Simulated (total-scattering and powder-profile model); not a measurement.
# TiP₂S₆: one structure, two pair distribution functions

TiP₂S₆ (space group Fdd2, No. 43), with a = 7.440 Å, b = 10.842 Å and c = 21.535 Å. Both functions were computed from this structure, cut at Q = 20 Å⁻¹.

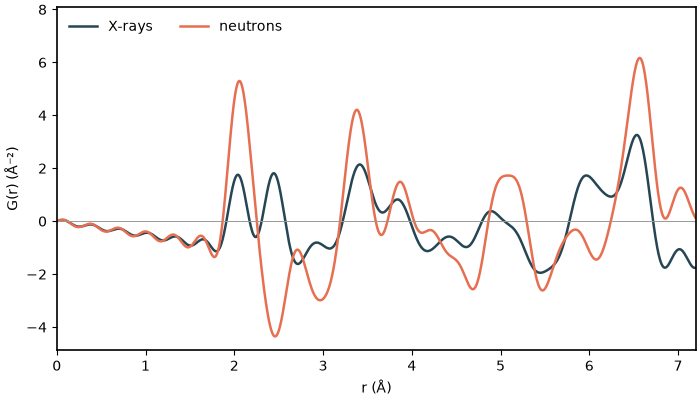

Every pair of atoms contributes at the same distance to both curves, but not with the same weight, since it counts by the product of what both atoms scatter. Ti–P pairs, nearest at 2.98 Å, have a weight of 1.22 with X-rays and −2.50 with neutrons (1 would be a pair of average scatterers). With a negative weight such pairs lower the curve where they lie. X-rays weigh atoms by their electrons (Ti 22, S 16 and P 15), neutrons by nuclear scattering lengths (Ti −3.4 fm, S 2.8 fm and P 5.1 fm).
